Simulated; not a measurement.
# MgO: what the fields show

Input

```
crystal:
  lattice:
    - [3.697, 0.0, 0.0]
    - [-1.8485, 3.2016959178, 0.0]
    - [0.0, 0.0, 4.2386600512]
  atoms:
    - { symbol: Mg, position: [0.6666666667, 0.3333333333, 0.75] }
    - { symbol: Mg, position: [0.3333333333, 0.6666666667, 0.25] }
    - { symbol: O, position: [0.6666666667, 0.3333333333, 0.25] }
    - { symbol: O, position: [0.3333333333, 0.6666666667, 0.75] }
basis:
  ecutwfc: 520.0
kpoints:
  mp_grid: { grid: [9, 9, 6] }
hamiltonian:
  xc: pbe
scf:
  occupations: { method: gaussian, width: 0.05 }
output:
  forces: true
  stress: true
  eigenvalues: true
  write_density: true
  write_potential: true
  elf: true
  volumetric_format: npy
```

Run with:

```sh
dft run input.yaml --threads 1 --pin off --max-ram 2048MiB --backend cpu --events-out ev --progress --plain --runs-dir out
```

Below, planes, directions and counts refer to the conventional cell (a = 3.70 Å, b = 3.70 Å, c = 4.24 Å, α = 90.00°, β = 90.00°, γ = 120.00°).

Space group P6₃/mmc; a structure from a database of computed crystals, not necessarily the ambient phase; computed pressure about −9 GPa in this cell.

Method: DFT PBE, scalar-relativistic, plane waves, PAW.

The density is the valence pseudo-density of a PAW calculation; it isn't the true density close to the nuclei.

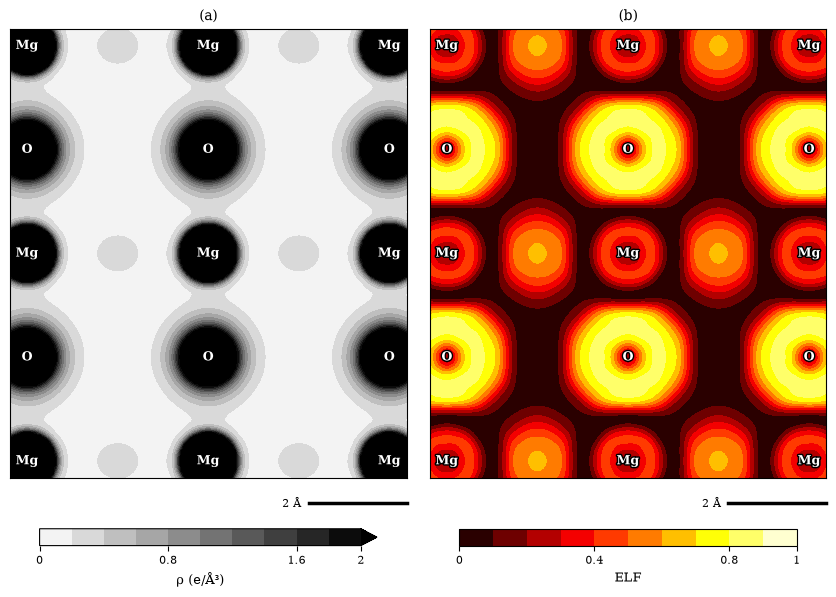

Figure 1. (a) valence electron density; (b) ELF on the (100) plane of the conventional cell.

**What does the map show?**

Atoms in the plane: Mg and O.
Mg–O (2.12 Å): the density is about 0.33 e/Å³ at the midpoint; the ELF peaks at about 0.85 in the valence shell of O, 0.7 Å from its nucleus, and is about 0.35 at the midpoint: a closed-shell, largely ionic contact.
Between the atoms the lowest density in this plane is 0.05 e/Å³.

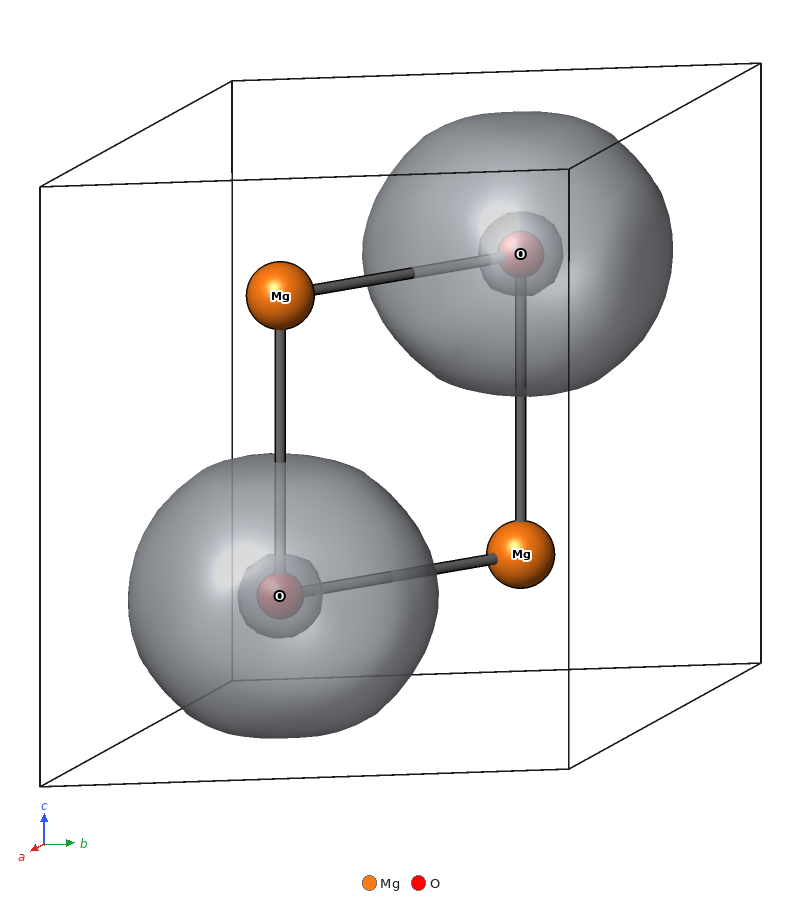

Figure 2. Isosurface of the electron localisation function at 0.6 (grey), seen slightly off an axis. Only the valence region is drawn (cores and ρ < 0.01 e/Å³ removed). Sticks mark near contacts.

**Where are the electrons localised?**

At this value the surface marks out two regions wrapped around O (the valence shell of each), counted in one cell of 4 atoms. Any copies at cell faces, edges or corners count once.

**Metal or insulator at this level of theory?**

It is gapped, with a Kohn–Sham gap of 2.9 eV on the k-point mesh, an upper bound to the gap of this method.

Cost: the PBE single point behind this (4 atoms in its input) took 4 s of wall time on one thread of Arm Neoverse V2, with a peak memory of 0.33 GiB. The host was shared, so the time is rough. The program was a development build.
